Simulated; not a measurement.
**ZrNH₂ (quartet): PBE, r2SCAN, B97M-V, PBE0 over vertical spin and charge gaps and displaced geometries, def2-SVP**

How well do these functionals follow the top wave-function level for ZrNH₂ (quartet) over vertical spin and charge gaps and displaced geometries?

The runs use an electronic-structure code, Gaussian basis; def2-SVP, all electrons in the functionals.

Plan: PBE, r2SCAN, B97M-V, PBE0, at charge 0, quartet; charge 0, doublet; charge 0, sextet; charge 1, triplet; charge 1, quintet; displaced geometry v1; displaced geometry v2 (not every functional at every point).

27 further runs of the same task are left out: 10 for a known fault of the program, 9 that didn't finish, 8 set aside as unsound or not needed. Runs told in other sessions of the task aren't counted.

**1. The geometry**

The geometry is a PBE0/def2-TZVP stationary point (not a proven minimum). No spin-orbit coupling is included. Elements past krypton take def2 core potentials.

4 atoms, charge 0, spin multiplicity 4.

Atoms are counted from 1 here; the program's logs count them from 0.

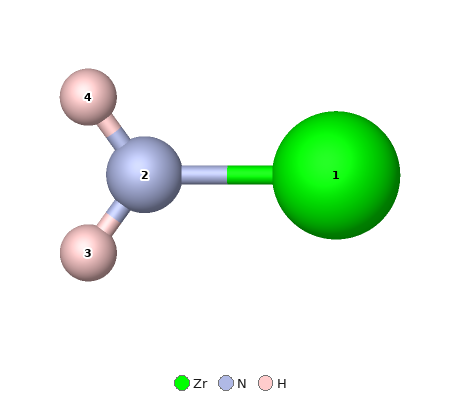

The geometry (zirconium green, nitrogen light blue, hydrogen pink); atoms are numbered from 1 in the order of the file.

No dispersion term is added; B97M-V holds VV10 nonlocal correlation.

The geometry shown and the zero of energy belong to the point charge 0, quartet. The yardstick, UCCSD(T), and other wave-function levels (R restricted, U unrestricted, valence and pair active spaces) come from earlier runs.

**2. PBE, charge 0, quartet**

Input file in.yaml:

```yaml
crystal:
  periodic: [false, false, false]
  atoms:
    - {symbol: Zr, position_ang: [-0.001367, 0.000000, 0.312699]}
    - {symbol: N, position_ang: [0.015231, 0.000000, -1.706085]}
    - {symbol: H, position_ang: [-0.043974, -0.822604, -2.296305]}
    - {symbol: H, position_ang: [-0.043974, 0.822604, -2.296305]}
basis:
  gaussian: {orbitals: def2-SVP}
magnetization: {spin_polarized: true, initial_magnetization: 3}
hamiltonian: {xc: {name: PBE}}
output: {orbitals: {seedname: orbitals}}
```

Started as:

```
$ dft run in.yaml --threads 1 --pin off --events-out ev --progress --plain --max-ram 2393MiB
```

What it wrote:

```text
Functional definition: PBE
  name "PBE"
  cite "Perdew, Burke & Ernzerhof, Phys. Rev. Lett. 77, 3865 (1996) doi:10.1103/PhysRevLett.77.3865"
  parent pbe
  parameter kappa = 0.804
  parameter beta = 0.06672455060314922
  exchange = pbe_x(kappa = kappa, mu = beta*pi^2/3)
  correlation = pbe_c(beta = beta)
566 factors; their error is unknown
mean field evaluation 1: about -2786.6687 eV, gradient 4.9e1 eV
mean field evaluation 2: about -2676.9328 eV, gradient 1.2e2 eV
mean field evaluation 4: about -2795.6035 eV, gradient 1.6e1 eV
mean field evaluation 8: about -2797.4914 eV, gradient 2.0e-1 eV
mean field evaluation 16: about -2797.4908 eV, gradient 9.2e-2 eV
mean field evaluation 32: about -2796.3502 eV, gradient 5.0e0 eV
mean field evaluation 64: about -2797.4691 eV, gradient 2.9e-1 eV
mean field evaluation 96: about -2796.8870 eV, gradient 5.8e-1 eV
mean field evaluation 128: about -2797.2713 eV, gradient 3.7e0 eV
mean field evaluation 160: about -2797.4828 eV, gradient 4.6e-2 eV
mean field -2797.49084471 eV, -102.8058923356 hartree, gradient 5.0e-6 eV, S^2 3.756977; 9 other end points of the search recorded, 0 dependent functions left out
reference -2797.49089188 eV, -102.8058940693 hartree; 12, 9 occupied and 43, 46 virtual orbitals, 566 factors
Total energy: -2797.49089188 eV, -102.8058940693 hartree
```

Run time: 29 s. Hardware: 1 thread of Intel Xeon Platinum 8488C, shared host.

From the report: ⟨S²⟩ of the determinant 3.757 (pure quartet: 3.75).

**3. PBE, charge 0, doublet**

in.yaml: that of step 2 with these lines changed.

```diff
@@ -9,3 +9,3 @@
   gaussian: {orbitals: def2-SVP}
-magnetization: {spin_polarized: true, initial_magnetization: 3}
+magnetization: {spin_polarized: true, initial_magnetization: 1}
 hamiltonian: {xc: {name: PBE}}
```

The command is unchanged.

What it wrote, shortened:

```text
Functional definition: PBE
  name "PBE"
  cite "Perdew, Burke & Ernzerhof, Phys. Rev. Lett. 77, 3865 (1996) doi:10.1103/PhysRevLett.77.3865"
  parent pbe
[...]
566 factors; their error is unknown
[...]
mean field -2797.60193543 eV, -102.8099748445 hartree, gradient 1.9e-6 eV, S^2 1.173307; 21 other end points of the search recorded, 0 dependent functions left out
reference -2797.60197548 eV, -102.8099763162 hartree; 11, 10 occupied and 44, 45 virtual orbitals, 566 factors
Total energy: -2797.60197548 eV, -102.8099763162 hartree
```

Run time: 60 s. Hardware: 1 thread of Intel Xeon Platinum 8488C, shared host.

From the report: ⟨S²⟩ of the determinant 1.173 (pure doublet: 0.75).

From charge 0, quartet: -10.7 kJ/mol.

**4. PBE, charge 0, sextet**

in.yaml: that of step 3 with these lines changed.

```diff
@@ -9,3 +9,3 @@
   gaussian: {orbitals: def2-SVP}
-magnetization: {spin_polarized: true, initial_magnetization: 1}
+magnetization: {spin_polarized: true, initial_magnetization: 5}
 hamiltonian: {xc: {name: PBE}}
```

The command is unchanged.

What it wrote, shortened:

```text
Functional definition: PBE
  name "PBE"
  cite "Perdew, Burke & Ernzerhof, Phys. Rev. Lett. 77, 3865 (1996) doi:10.1103/PhysRevLett.77.3865"
  parent pbe
[...]
566 factors; their error is unknown
[...]
mean field -2793.04809095 eV, -102.6426241463 hartree, gradient 1.4e-6 eV, S^2 8.752118; 11 other end points of the search recorded, 0 dependent functions left out
reference -2793.04814397 eV, -102.6426260948 hartree; 13, 8 occupied and 42, 47 virtual orbitals, 566 factors
Total energy: -2793.04814397 eV, -102.6426260948 hartree
```

Wall time 12 s (1 thread of Intel Xeon Platinum 8488C, shared host).

From the report: ⟨S²⟩ of the determinant 8.752 (pure sextet: 8.75).

From charge 0, quartet: +428.7 kJ/mol.

**5. PBE, charge 1, triplet**

in.yaml: that of step 4 with these lines changed.

```diff
@@ -9,3 +9,4 @@
   gaussian: {orbitals: def2-SVP}
-magnetization: {spin_polarized: true, initial_magnetization: 5}
+total_charge: 1
+magnetization: {spin_polarized: true, initial_magnetization: 2}
 hamiltonian: {xc: {name: PBE}}
```

Launched as before.

What it wrote, shortened:

```text
Functional definition: PBE
  name "PBE"
  cite "Perdew, Burke & Ernzerhof, Phys. Rev. Lett. 77, 3865 (1996) doi:10.1103/PhysRevLett.77.3865"
  parent pbe
[...]
566 factors; their error is unknown
[...]
mean field -2791.65897618 eV, -102.5915751203 hartree, gradient 3.9e-6 eV, S^2 2.008573; 13 other end points of the search recorded, 0 dependent functions left out
reference -2791.65902363 eV, -102.5915768638 hartree; 11, 9 occupied and 44, 46 virtual orbitals, 566 factors
Total energy: -2791.65902363 eV, -102.5915768638 hartree
```

Wall time 16 s (1 thread of Intel Xeon Platinum 8488C, shared host).

From the report: ⟨S²⟩ of the determinant 2.009 (pure triplet: 2.00).

From charge 0, quartet: +562.7 kJ/mol.

**6. PBE, charge 1, quintet**

in.yaml: that of step 5 with these lines changed.

```diff
@@ -10,3 +10,3 @@
 total_charge: 1
-magnetization: {spin_polarized: true, initial_magnetization: 2}
+magnetization: {spin_polarized: true, initial_magnetization: 4}
 hamiltonian: {xc: {name: PBE}}
```

The command is unchanged.

What it wrote, shortened:

```text
Functional definition: PBE
  name "PBE"
  cite "Perdew, Burke & Ernzerhof, Phys. Rev. Lett. 77, 3865 (1996) doi:10.1103/PhysRevLett.77.3865"
  parent pbe
[...]
566 factors; their error is unknown
[...]
mean field -2788.19999327 eV, -102.4644598427 hartree, gradient 8.7e-6 eV, S^2 6.002265; 12 other end points of the search recorded, 0 dependent functions left out
reference -2788.20005096 eV, -102.4644619630 hartree; 12, 8 occupied and 43, 47 virtual orbitals, 566 factors
Total energy: -2788.20005096 eV, -102.4644619630 hartree
```

Run time: 25 s. Hardware: 1 thread of Intel Xeon Platinum 8488C, shared host.

From the report: ⟨S²⟩ of the determinant 6.002 (pure quintet: 6.00).

From charge 0, quartet: +896.4 kJ/mol.

**7. PBE, displaced geometry v1**

Input file in.yaml:

```yaml
crystal:
  periodic: [false, false, false]
  atoms:
    - {symbol: Zr, position_ang: [-0.001178, 0.001887, 0.314887]}
    - {symbol: N, position_ang: [0.014587, -0.014255, -1.715051]}
    - {symbol: H, position_ang: [0.003346, -0.777549, -2.347884]}
    - {symbol: H, position_ang: [-0.099431, 0.804844, -2.318081]}
basis:
  gaussian: {orbitals: def2-SVP}
magnetization: {spin_polarized: true, initial_magnetization: 3}
hamiltonian: {xc: {name: PBE}}
output: {orbitals: {seedname: orbitals}}
```

Same command.

What it wrote, shortened:

```text
Functional definition: PBE
  name "PBE"
  cite "Perdew, Burke & Ernzerhof, Phys. Rev. Lett. 77, 3865 (1996) doi:10.1103/PhysRevLett.77.3865"
  parent pbe
[...]
566 factors; their error is unknown
[...]
mean field -2797.45007039 eV, -102.8043939071 hartree, gradient 9.0e-6 eV, S^2 3.757225; 10 other end points of the search recorded, 0 dependent functions left out
reference -2797.45011740 eV, -102.8043956345 hartree; 12, 9 occupied and 43, 46 virtual orbitals, 566 factors
Total energy: -2797.45011740 eV, -102.8043956345 hartree
```

Run time: 37 s. Hardware: 1 thread of Intel Xeon Platinum 8488C, shared host.

From the report: ⟨S²⟩ of the determinant 3.757 (pure quartet: 3.75).

From charge 0, quartet: +3.9 kJ/mol.

**8. PBE, displaced geometry v2**

Input file in.yaml:

```yaml
crystal:
  periodic: [false, false, false]
  atoms:
    - {symbol: Zr, position_ang: [0.021044, -0.000122, 0.310950]}
    - {symbol: N, position_ang: [-0.127232, 0.008252, -1.696240]}
    - {symbol: H, position_ang: [-0.109817, -0.846776, -2.294641]}
    - {symbol: H, position_ang: [-0.026708, 0.743162, -2.276427]}
basis:
  gaussian: {orbitals: def2-SVP}
magnetization: {spin_polarized: true, initial_magnetization: 3}
hamiltonian: {xc: {name: PBE}}
output: {orbitals: {seedname: orbitals}}
```

Same command.

What it wrote, shortened:

```text
Functional definition: PBE
  name "PBE"
  cite "Perdew, Burke & Ernzerhof, Phys. Rev. Lett. 77, 3865 (1996) doi:10.1103/PhysRevLett.77.3865"
  parent pbe
[...]
566 factors; their error is unknown
[...]
mean field -2797.29866525 eV, -102.7988298709 hartree, gradient 7.1e-6 eV, S^2 3.756786; 10 other end points of the search recorded, 0 dependent functions left out
reference -2797.29871262 eV, -102.7988316116 hartree; 12, 9 occupied and 43, 46 virtual orbitals, 566 factors
Total energy: -2797.29871262 eV, -102.7988316116 hartree
```

Run time: 30 s. Hardware: 1 thread of Intel Xeon Platinum 8488C, shared host.

From the report: ⟨S²⟩ of the determinant 3.757 (pure quartet: 3.75).

From charge 0, quartet: +18.5 kJ/mol.

**9. r2SCAN, charge 0, quartet**

Input file in.yaml:

```yaml
crystal:
  periodic: [false, false, false]
  atoms:
    - {symbol: Zr, position_ang: [-0.001367, 0.000000, 0.312699]}
    - {symbol: N, position_ang: [0.015231, 0.000000, -1.706085]}
    - {symbol: H, position_ang: [-0.043974, -0.822604, -2.296305]}
    - {symbol: H, position_ang: [-0.043974, 0.822604, -2.296305]}
basis:
  gaussian: {orbitals: def2-SVP}
magnetization: {spin_polarized: true, initial_magnetization: 3}
hamiltonian: {xc: {name: r2SCAN}}
```

Same command.

What it wrote, shortened:

```text
Functional definition: r2SCAN
  name "r2SCAN"
  cite "Furness, Kaplan, Ning, Perdew & Sun, J. Phys. Chem. Lett. 11, 8208 (2020) doi:10.1021/acs.jpclett.0c02405"
  cite "Furness, Kaplan, Ning, Perdew & Sun, J. Phys. Chem. Lett. 11, 9248 (2020) doi:10.1021/acs.jpclett.0c03077"
  parent r2scan
[...]
566 factors; their error is unknown
[...]
mean field -2798.84959883 eV, -102.8558256286 hartree, gradient 5.8e-6 eV, S^2 3.759780; 10 other end points of the search recorded, 0 dependent functions left out
reference -2798.84963494 eV, -102.8558269557 hartree; 12, 9 occupied and 43, 46 virtual orbitals, 566 factors
Total energy: -2798.84963494 eV, -102.8558269557 hartree
```

Wall time 47 s (1 thread of Intel Xeon Platinum 8488C, shared host).

From the report: ⟨S²⟩ of the determinant 3.760 (pure quartet: 3.75).

**10. r2SCAN, charge 0, doublet**

in.yaml: that of step 9 with these lines changed.

```diff
@@ -9,3 +9,4 @@
   gaussian: {orbitals: def2-SVP}
-magnetization: {spin_polarized: true, initial_magnetization: 3}
+magnetization: {spin_polarized: true, initial_magnetization: 1}
 hamiltonian: {xc: {name: r2SCAN}}
+output: {forces: true}
```

Same command.

What it wrote, shortened:

```text
Functional definition: r2SCAN
  name "r2SCAN"
  cite "Furness, Kaplan, Ning, Perdew & Sun, J. Phys. Chem. Lett. 11, 8208 (2020) doi:10.1021/acs.jpclett.0c02405"
  cite "Furness, Kaplan, Ning, Perdew & Sun, J. Phys. Chem. Lett. 11, 9248 (2020) doi:10.1021/acs.jpclett.0c03077"
  parent r2scan
[...]
566 factors; their error is unknown
[...]
mean field -2798.83381886 eV, -102.8552457254 hartree, gradient 2.9e-6 eV, S^2 1.398315; 22 other end points of the search recorded, 0 dependent functions left out
[...]
reference -2798.83384776 eV, -102.8552467875 hartree; 11, 10 occupied and 44, 45 virtual orbitals, 566 factors
WARN: the results are in doubt because the forces break the atoms' symmetry
Total energy: -2798.83384776 eV, -102.8552467875 hartree
Atom 0 at    -0.001367     0.000000     0.312699 Å, force     0.011346     0.000191    -0.610522 eV/Å
Atom 1 at     0.015231     0.000000    -1.706085 Å, force    -0.003163     0.001819     0.907826 eV/Å
Atom 2 at    -0.043974    -0.822604    -2.296305 Å, force    -0.004162    -0.343643    -0.149608 eV/Å
Atom 3 at    -0.043974     0.822604    -2.296305 Å, force    -0.004021     0.341633    -0.147696 eV/Å
Dipole moment:     0.008421     0.050142    -0.109822 e Å
In doubt: the forces break the atoms' symmetry
```

Wall time 1.7 min (1 thread of Intel Xeon Platinum 8488C, shared host).

From the report: ⟨S²⟩ of the determinant 1.398 (pure doublet: 0.75). The determinant of r2SCAN (⟨S²⟩ 1.40) is far from a pure spin state, so its energy mixes those of several spin states; that is harmless only where they are near-degenerate. The program marks this result as in doubt; its last lines say why.

From charge 0, quartet: +1.5 kJ/mol.

**11. r2SCAN, charge 0, sextet**

in.yaml: that of step 10 with these lines changed.

```diff
@@ -9,4 +9,3 @@
   gaussian: {orbitals: def2-SVP}
-magnetization: {spin_polarized: true, initial_magnetization: 1}
+magnetization: {spin_polarized: true, initial_magnetization: 5}
 hamiltonian: {xc: {name: r2SCAN}}
-output: {forces: true}
```

The command is unchanged.

What it wrote, shortened:

```text
Functional definition: r2SCAN
  name "r2SCAN"
  cite "Furness, Kaplan, Ning, Perdew & Sun, J. Phys. Chem. Lett. 11, 8208 (2020) doi:10.1021/acs.jpclett.0c02405"
  cite "Furness, Kaplan, Ning, Perdew & Sun, J. Phys. Chem. Lett. 11, 9248 (2020) doi:10.1021/acs.jpclett.0c03077"
  parent r2scan
[...]
566 factors; their error is unknown
[...]
mean field -2794.54769732 eV, -102.6977336641 hartree, gradient 7.2e-6 eV, S^2 8.754668; 10 other end points of the search recorded, 0 dependent functions left out
reference -2794.54772535 eV, -102.6977346941 hartree; 13, 8 occupied and 42, 47 virtual orbitals, 566 factors
Total energy: -2794.54772535 eV, -102.6977346941 hartree
```

Run time: 29 s. Hardware: 1 thread of Intel Xeon Platinum 8488C, shared host.

From the report: ⟨S²⟩ of the determinant 8.755 (pure sextet: 8.75).

From charge 0, quartet: +415.1 kJ/mol.

**12. r2SCAN, charge 1, triplet**

in.yaml: that of step 11 with these lines changed.

```diff
@@ -9,3 +9,5 @@
   gaussian: {orbitals: def2-SVP}
-magnetization: {spin_polarized: true, initial_magnetization: 5}
+total_charge: 1
+magnetization: {spin_polarized: true, initial_magnetization: 2}
 hamiltonian: {xc: {name: r2SCAN}}
+output: {forces: true}
```

The command is unchanged.

What it wrote, shortened:

```text
Functional definition: r2SCAN
  name "r2SCAN"
  cite "Furness, Kaplan, Ning, Perdew & Sun, J. Phys. Chem. Lett. 11, 8208 (2020) doi:10.1021/acs.jpclett.0c02405"
  cite "Furness, Kaplan, Ning, Perdew & Sun, J. Phys. Chem. Lett. 11, 9248 (2020) doi:10.1021/acs.jpclett.0c03077"
  parent r2scan
[...]
566 factors; their error is unknown
[...]
mean field -2793.00544529 eV, -102.6410569473 hartree, gradient 4.0e-6 eV, S^2 2.015200; 13 other end points of the search recorded, 0 dependent functions left out
[...]
reference -2793.00547251 eV, -102.6410579477 hartree; 11, 9 occupied and 44, 46 virtual orbitals, 566 factors
Total energy: -2793.00547251 eV, -102.6410579477 hartree
Atom 0 at    -0.001367     0.000000     0.312699 Å, force     0.051495    -0.000000    -1.587173 eV/Å
Atom 1 at     0.015231     0.000000    -1.706085 Å, force    -0.130334    -0.000000     2.112161 eV/Å
Atom 2 at    -0.043974    -0.822604    -2.296305 Å, force     0.039419    -0.466223    -0.262494 eV/Å
Atom 3 at    -0.043974     0.822604    -2.296305 Å, force     0.039419     0.466223    -0.262494 eV/Å
Dipole moment:    -0.040138    -0.000000     0.359547 e Å
```

Wall time 41 s (1 thread of Intel Xeon Platinum 8488C, shared host).

From the report: ⟨S²⟩ of the determinant 2.015 (pure triplet: 2.00).

From charge 0, quartet: +563.9 kJ/mol.

**13. r2SCAN, charge 1, quintet**

in.yaml: that of step 12 with these lines changed.

```diff
@@ -10,4 +10,3 @@
 total_charge: 1
-magnetization: {spin_polarized: true, initial_magnetization: 2}
+magnetization: {spin_polarized: true, initial_magnetization: 4}
 hamiltonian: {xc: {name: r2SCAN}}
-output: {forces: true}
```

Launched as before.

What it wrote, shortened:

```text
Functional definition: r2SCAN
  name "r2SCAN"
  cite "Furness, Kaplan, Ning, Perdew & Sun, J. Phys. Chem. Lett. 11, 8208 (2020) doi:10.1021/acs.jpclett.0c02405"
  cite "Furness, Kaplan, Ning, Perdew & Sun, J. Phys. Chem. Lett. 11, 9248 (2020) doi:10.1021/acs.jpclett.0c03077"
  parent r2scan
[...]
566 factors; their error is unknown
[...]
mean field -2789.84976422 eV, -102.5250878068 hartree, gradient 8.7e-6 eV, S^2 6.004834; 8 other end points of the search recorded, 0 dependent functions left out
reference -2789.84978858 eV, -102.5250887023 hartree; 12, 8 occupied and 43, 47 virtual orbitals, 566 factors
Total energy: -2789.84978858 eV, -102.5250887023 hartree
```

Wall time 47 s (1 thread of Intel Xeon Platinum 8488C, shared host).

From the report: ⟨S²⟩ of the determinant 6.005 (pure quintet: 6.00).

From charge 0, quartet: +868.4 kJ/mol.

**14. r2SCAN, displaced geometry v1**

Input file in.yaml:

```yaml
crystal:
  periodic: [false, false, false]
  atoms:
    - {symbol: Zr, position_ang: [-0.001178, 0.001887, 0.314887]}
    - {symbol: N, position_ang: [0.014587, -0.014255, -1.715051]}
    - {symbol: H, position_ang: [0.003346, -0.777549, -2.347884]}
    - {symbol: H, position_ang: [-0.099431, 0.804844, -2.318081]}
basis:
  gaussian: {orbitals: def2-SVP}
magnetization: {spin_polarized: true, initial_magnetization: 3}
hamiltonian: {xc: {name: r2SCAN}}
```

The command is unchanged.

What it wrote, shortened:

```text
Functional definition: r2SCAN
  name "r2SCAN"
  cite "Furness, Kaplan, Ning, Perdew & Sun, J. Phys. Chem. Lett. 11, 8208 (2020) doi:10.1021/acs.jpclett.0c02405"
  cite "Furness, Kaplan, Ning, Perdew & Sun, J. Phys. Chem. Lett. 11, 9248 (2020) doi:10.1021/acs.jpclett.0c03077"
  parent r2scan
[...]
566 factors; their error is unknown
[...]
mean field -2798.81726068 eV, -102.8546372234 hartree, gradient 6.7e-6 eV, S^2 3.760054; 10 other end points of the search recorded, 0 dependent functions left out
reference -2798.81729687 eV, -102.8546385534 hartree; 12, 9 occupied and 43, 46 virtual orbitals, 566 factors
Total energy: -2798.81729687 eV, -102.8546385534 hartree
```

It took 54 s on 1 thread of Intel Xeon Platinum 8488C, shared host.

From the report: ⟨S²⟩ of the determinant 3.760 (pure quartet: 3.75).

From charge 0, quartet: +3.1 kJ/mol.

**15. r2SCAN, displaced geometry v2**

Input file in.yaml:

```yaml
crystal:
  periodic: [false, false, false]
  atoms:
    - {symbol: Zr, position_ang: [0.021044, -0.000122, 0.310950]}
    - {symbol: N, position_ang: [-0.127232, 0.008252, -1.696240]}
    - {symbol: H, position_ang: [-0.109817, -0.846776, -2.294641]}
    - {symbol: H, position_ang: [-0.026708, 0.743162, -2.276427]}
basis:
  gaussian: {orbitals: def2-SVP}
magnetization: {spin_polarized: true, initial_magnetization: 3}
hamiltonian: {xc: {name: r2SCAN}}
```

Same command.

What it wrote, shortened:

```text
Functional definition: r2SCAN
  name "r2SCAN"
  cite "Furness, Kaplan, Ning, Perdew & Sun, J. Phys. Chem. Lett. 11, 8208 (2020) doi:10.1021/acs.jpclett.0c02405"
  cite "Furness, Kaplan, Ning, Perdew & Sun, J. Phys. Chem. Lett. 11, 9248 (2020) doi:10.1021/acs.jpclett.0c03077"
  parent r2scan
[...]
566 factors; their error is unknown
[...]
mean field -2798.67124271 eV, -102.8492711620 hartree, gradient 2.1e-6 eV, S^2 3.759556; 10 other end points of the search recorded, 0 dependent functions left out
reference -2798.67127878 eV, -102.8492724877 hartree; 12, 9 occupied and 43, 46 virtual orbitals, 566 factors
Total energy: -2798.67127878 eV, -102.8492724877 hartree
```

Wall time 75 s (1 thread of Intel Xeon Platinum 8488C, shared host).

From the report: ⟨S²⟩ of the determinant 3.760 (pure quartet: 3.75).

From charge 0, quartet: +17.2 kJ/mol.

**16. B97M-V, charge 0, quartet**

Input file in.yaml:

```yaml
crystal:
  periodic: [false, false, false]
  atoms:
    - {symbol: Zr, position_ang: [-0.001367, 0.000000, 0.312699]}
    - {symbol: N, position_ang: [0.015231, 0.000000, -1.706085]}
    - {symbol: H, position_ang: [-0.043974, -0.822604, -2.296305]}
    - {symbol: H, position_ang: [-0.043974, 0.822604, -2.296305]}
basis:
  gaussian: {orbitals: def2-SVP}
magnetization: {spin_polarized: true, initial_magnetization: 3}
hamiltonian: {xc: {name: B97M-V}}
```

The command is unchanged.

What it wrote, shortened:

```text
Functional definition: B97M-V
  name "B97M-V"
  cite "Mardirossian & Head-Gordon, J. Chem. Phys. 142, 074111 (2015) doi:10.1063/1.4907719"
  cite "Becke, J. Chem. Phys. 107, 8554 (1997) doi:10.1063/1.475007"
  cite "Vydrov & Van Voorhis, J. Chem. Phys. 133, 244103 (2010) doi:10.1063/1.3521275"
  # Of w^i u^j: cxij and so on, Table III.
[...]
  gx(w, u) = cx00 + cx01*u + cx02*u^2 + (cx10 + cx11*u)*w
  gss(w, u) = css00 + css02*u^2 + css10*w + (css32*w^3 + css42*w^4)*u^2
  gos(w, u) = cos00 + cos01*u + cos03*u^3 + cos10*w + cos32*w^3*u^2
[...]
      + integral(e_c_pw_mod_opposite_spin*gos(b97_w_opposite, b97_u_opposite)) + vv10(b, c)
566 factors; their error is unknown
[...]
mean field -2798.96797602 eV, -102.8601759102 hartree, gradient 5.6e-6 eV, S^2 3.761476; 13 other end points of the search recorded, 0 dependent functions left out
reference -2798.96804537 eV, -102.8601784586 hartree; 12, 9 occupied and 43, 46 virtual orbitals, 566 factors
Total energy: -2798.96804537 eV, -102.8601784586 hartree
```

It took 88 s on 1 thread of Intel Xeon Platinum 8488C, shared host; peak memory 0.3 GiB.

From the report: ⟨S²⟩ of the determinant 3.761 (pure quartet: 3.75).

(Part 1 of 2 ends here.)
